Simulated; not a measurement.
# Lattice dynamics of Li2O (R-3m), part 3 of 3

Wanted: phonon frequencies of Li2O (R-3m) and what follows from them.

DFT PBE, scalar-relativistic, plane waves, PAW.

So far, highest frequency on the path or at a solved wavevector (cm⁻¹): step 6 (response at finite wavevector) 714. The relaxed cell has a = 4.626 Å (conventional setting).

## (7) The same by displaced supercells

Finite displacements in a 2×2×2 supercell give force constants from forces alone. They are exact at the wavevectors that the supercell holds, where they check the linear-response result.

input.yaml

```yaml
crystal:
  lattice:
    - [1.6354877186, 0.9442492746, 2.6711472054]
    - [-1.6354877186, 0.9442492746, 2.6711472054]
    - [0.0, -1.8884985492, 2.6711472055]
  atoms:
    - { symbol: Li, position: [0.250011705, 0.250011705, 0.250011705] }
    - { symbol: Li, position: [0.749988295, 0.749988295, 0.749988295] }
    - { symbol: O, position: [0.0, 0.0, 0.0] }
kpoints:
  mp_grid: { grid: [8, 8, 8] }
hamiltonian:
  xc: pbe
scf:
  occupations: { method: fixed }
output:
  eigenvalues: true
phonons:
  method: fd
  supercell: [2, 2, 2]
  temperatures: { t_max: 1000, t_step: 50 }
  qpath:
    path:
      - [[0.0, 0.0, 0.0], [0.5, 0.50005078, 5.078e-05], [0.62501269, 0.62507617, 0.25006348]]
      - [[0.75003809, 0.37511427, 0.37507618], [0.0, 0.0, 0.0], [0.50002539, 0.50007618, 0.50005078], [0.75002539, 0.50010157, 0.25007618], [0.5, 0.50005078, 5.078e-05]]
    npoints: 10
  non_analytic_term:
    high_frequency_dielectric_tensor: [[2.9159, 0.0, 0.0], [0.0, 2.9159, 0.0], [0.0, 0.0, 2.9162]]
    born_effective_charges:
      - { species: Li, tensor: [[0.9052, 0.0, 0.0], [0.0, 0.9052, 0.0], [0.0, 0.0, 0.9053]] }
      - { species: Li, tensor: [[0.9052, 0.0, 0.0], [0.0, 0.9052, 0.0], [0.0, 0.0, 0.9053]] }
      - { species: O, tensor: [[-1.8105, 0.0, 0.0], [0.0, -1.8105, 0.0], [0.0, 0.0, -1.8105]] }
    source: "zone-centre run at this cell"
```

On the command line:

```
$ dft run input.yaml --threads 4 --pin off --max-ram 7168MiB --backend cpu --events-out ev --progress --plain --runs-dir out
```

Numbers of over 12 decimals in the logs are rounded to 6 here.

Output:

```text
[...]
Crystal: 24 atoms, lattice volume = 198.004 Å³
Basis set: ecut = 420 eV, 3839 PW (Γ), exchange–correlation on 90×90×90 points (8 copies of the dense FFT grid, shifted against one another)
Bands: 72, of which v1, the nominal top of the filled ones, is band 48 counted from 1 (47 counted from 0)
Symmetry: 96 space group operations
k-points: 13 of 64
[...]
SCF iter   1: F=—  HF=-7838.901982 eV  |F-HF|=—  |Δ(HF+E_count)|=         —  Δρ=5.86e-8  dr2=5.57e-12  ethr=1.00e-12  ⟨swp⟩=3.0  Hψ=2214  notcnv=0
[...]
SCF iter   2: F=-7838.901982 eV  HF=-7838.901982 eV  |F-HF|=9.09e-13  |Δ(HF+E_count)|=  9.09e-13  Δρ=1.76e-8  dr2=2.12e-13  ethr=1.00e-12  ⟨swp⟩=3.0  Hψ=1928  notcnv=0
SCF 1 converged in 2 iterations: F = -7838.901982 eV  dr2 = 2.12e-13
[...]
Symmetry: 2 space group operations
k-points: 24 of 64 (time reversal used)
[...]
SCF iter   7: F=-7838.901956 eV  HF=-7838.901956 eV  |F-HF|=0.00e0  |Δ(HF+E_count)|=  7.00e-11  Δρ=4.50e-8  dr2=2.84e-12  ethr=1.00e-12  ⟨swp⟩=4.0  Hψ=4965  notcnv=0
SCF 2 converged in 7 iterations: F = -7838.901956 eV  dr2 = 2.84e-12
[...]
SCF iter   8: F=-7838.901964 eV  HF=-7838.901964 eV  |F-HF|=9.09e-13  |Δ(HF+E_count)|=  4.27e-11  Δρ=5.51e-8  dr2=4.80e-12  ethr=1.00e-12  ⟨swp⟩=4.0  Hψ=5180  notcnv=0
SCF 3 converged in 8 iterations: F = -7838.901964 eV  dr2 = 4.80e-12
[...]
SCF iter  10: F=-7838.901966 eV  HF=-7838.901966 eV  |F-HF|=1.82e-12  |Δ(HF+E_count)|=  1.46e-11  Δρ=9.48e-9  dr2=1.32e-13  ethr=1.00e-12  ⟨swp⟩=3.0  Hψ=4982  notcnv=0
SCF 4 converged in 10 iterations: F = -7838.901966 eV  dr2 = 1.32e-13
[...]
SCF converged after 2 iterations
Free energy (F): -7838.901982 eV
[...]
Internal energy: -7838.901982 eV  (E = F + TS)
E sigma→0 (E₀):  -7838.901982 eV
Fermi energy:    2.901218 eV
[...]
--- Forces (eV/Å), atoms counted from 1 ---
  atom   1  Li     0.00000000    -0.00000000    -0.00064462
  atom   2  Li    -0.00000000     0.00000000     0.00064462
  atom   3  O      0.00000000    -0.00000000    -0.00000000
  atom   4  Li    -0.00000000    -0.00000000    -0.00064462
  atom   5  Li     0.00000000     0.00000000     0.00064462
  atom   6  O      0.00000000    -0.00000000    -0.00000000
  atom   7  Li    -0.00000000    -0.00000000    -0.00064462
  atom   8  Li     0.00000000     0.00000000     0.00064462
  atom   9  O     -0.00000000     0.00000000     0.00000000
  atom  10  Li     0.00000000    -0.00000000    -0.00064462
  atom  11  Li    -0.00000000     0.00000000     0.00064462
  atom  12  O     -0.00000000    -0.00000000    -0.00000000
  atom  13  Li     0.00000000    -0.00000000    -0.00064462
  atom  14  Li    -0.00000000     0.00000000     0.00064462
  atom  15  O      0.00000000    -0.00000000     0.00000000
  atom  16  Li    -0.00000000    -0.00000000    -0.00064462
  atom  17  Li     0.00000000     0.00000000     0.00064462
  atom  18  O      0.00000000     0.00000000     0.00000000
  atom  19  Li    -0.00000000    -0.00000000    -0.00064462
  atom  20  Li     0.00000000     0.00000000     0.00064462
  atom  21  O      0.00000000     0.00000000     0.00000000
  atom  22  Li    -0.00000000    -0.00000000    -0.00064462
  atom  23  Li    -0.00000000     0.00000000     0.00064462
  atom  24  O     -0.00000000     0.00000000     0.00000000
  max |Σ_I F_I| component: 1.85e-17 eV/Å
--- Band table (eV; the first three rows and the last of 13) ---
  k-point 0: bands = [... 44 lower, 2.4594, 2.9012, 2.9012, 2.9012, 7.8848, 7.8848, 7.8848, 8.1364, ... 20 higher]
  k-point 1: bands = [... 44 lower, 2.5176, 2.5179, 2.8306, 2.8306, 8.4697, 8.4697, 8.4697, 8.5552, ... 20 higher]
  k-point 2: bands = [... 44 lower, 2.6679, 2.6679, 2.6680, 2.6680, 9.5558, 9.5558, 9.8196, 9.8196, ... 20 higher]
  k-point 12: bands = [... 44 lower, 2.6682, 2.6682, 2.6682, 2.6682, 9.5561, 9.5561, 9.8194, 9.8194, ... 20 higher]
--- Phonons: 3 displaced members + reference (amplitude 0.0025 Å, Σ member SCF iterations 25) ---
  symmetry images taken by strict's conditions (phonons.symmetry_images: auto; settled by no image being taken that strict refuses)
  ASR residual: 5.902e-4 → 0.000e0 eV/Å²; symmetrization residual: 5.320e-5 eV/Å²
  largest component of a force at the reference: 6.4e-4 eV/Å
  ASR residual per site (eV/Å²): 1.43e-4 1.43e-4 5.90e-4
  Γ frequencies (cm⁻¹): 0.00 0.00 0.00 421.92 422.32 422.32 519.34 519.45 519.45
[...]
```

Elapsed: 21 s, on 4 threads of Arm Neoverse V1, shared host; peak memory 0.77 GiB; 79 s of CPU time.

Numbers from this step:

* atoms in the supercell: 24
* sum-rule residual before enforcement: 5.90e-4 eV/Å²

Interpolated from a 2×2×2 supercell, rough between the solved points, with the LO-TO term (at Γ the limit along the path; where Γ stands inside the path, tables give the limit on arrival). The phonon branches at the labelled points (cm⁻¹):

```csv
point,branch 1,branch 2,branch 3,branch 4,branch 5,branch 6,branch 7,branch 8,branch 9
Γ,0,0,0,422,422,519,519,519,692
X,215,260,261,356,357,460,573,574,714
U,221,307,335,342,388,427,547,578,676
jump to K,221,307,335,342,388,427,547,578,676
Γ,0,0,0,422,422,519,519,519,692
L,275,275,394,440,440,453,453,555,557
W,212,258,360,401,402,450,450,636,652
X,215,260,261,356,357,460,573,574,714
```

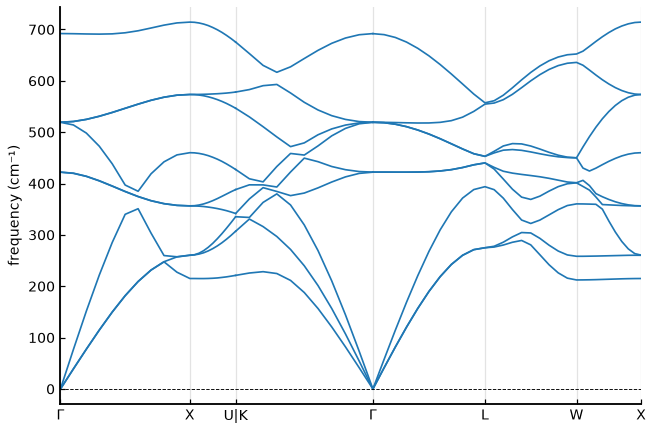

Phonon branches along the path.

The phonon density of states has structure finer than the step of the table below, so its rows give means over 50 cm⁻¹, whole bins alone (the curve runs from 5 to 715 cm⁻¹). Peaks (cm⁻¹: height): 235.0: 0.0210, 265.0: 0.0224, 375.0: 0.0398, 435.0: 0.0317, 575.0: 0.0176.

Tetrahedra on a 24×24×24 mesh, mean over bins of 10 cm-1. Interpolated from a 2×2×2 supercell, rough between the solved points. Table of phonon density of states by wavenumber; means over each step:

```csv
wavenumber (cm⁻¹),phonon density of states (1/cm⁻¹/cell)
50,2.3e-4
100,9.5e-4
150,0.00244
200,0.00770
250,0.0192
300,0.0169
350,0.0226
400,0.0295
450,0.0212
500,0.0140
550,0.0159
600,0.0132
650,0.0111
```

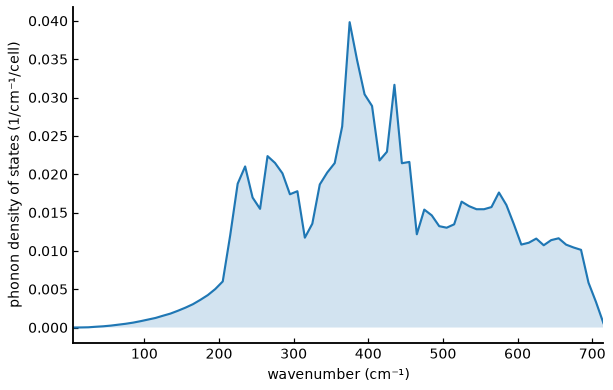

Phonon density of states against wavenumber.

At Γ the two methods differ by at most 0.0 cm⁻¹.

## (8) Results

| Item | Value |
| --- | --- |
| space group after relaxation (within 0.01 Å) | Fm-3m |
| volume per atom | 8.25 Å³ |
| gap on the k-mesh | 4.98 eV |
| highest optical mode at the zone centre (no LO-TO term) | 519 cm⁻¹ |
| top of the zone-centre spectrum with the field | 692 cm⁻¹ |
| lowest optical zone-centre mode | 422 cm⁻¹ |
| mean high-frequency dielectric constant | 2.92 |
| mean static dielectric constant | 7.84 |
| largest Born charge (third of the trace) | -1.81 e |
| lowest mode on the q mesh (acoustic modes at Γ apart) | 173 cm⁻¹ |
| highest frequency on the path or at a solved wavevector | 714 cm⁻¹ |
| zero-point energy per atom | 78 meV |
| heat capacity at 300 K | 17.8 J/(mol atoms K) |
| vibrational entropy at 300 K | 13.1 J/(mol atoms K) |
| Debye temperature (second moment) | 819 K |
| imaginary modes on the 4×4×4 q mesh | none |

In words: The structure is a minimum as far as tested: no mode is imaginary at the 13 irreducible wavevectors of the 4×4×4 mesh, and the softest away from the acoustic zeros lies at 173 cm⁻¹. Without the field, the optical modes at Γ span 422 to 519 cm⁻¹. The highest mode in this list at Γ, 519.5 cm⁻¹, is mostly motion of Li (100 % of the kinetic energy). With the macroscopic field of the longitudinal modes the top of the zone-centre spectrum lies at 692 cm⁻¹, against 519 cm⁻¹ without it. Lattice motion raises the mean dielectric constant from 2.916 to 7.835. The strongest infrared line is at 422 cm⁻¹. Finite displacements and linear response differ by 0.0 cm⁻¹ in the highest zone-centre mode. The relaxed cell left the space group of the starting entry, even within 0.1 Å, so it may not be the phase that the entry, or a measurement on it, describes. The program warns that the interpolation holds no quadrupole term, so branches close to Γ can be off in this crystal. These are harmonic frequencies at zero temperature: anharmonic shifts, linewidths and thermal expansion are left out.

[Logs are printed without paths, hosts, clocks, repeated set-up lines and the standing remarks that a program may print on its own settings, such as how far it seeks lower states.]

[Hosts, paths, dates, database ids (printed as entryN), source tags and the programs' standing remarks are cut or masked in the printed files.]
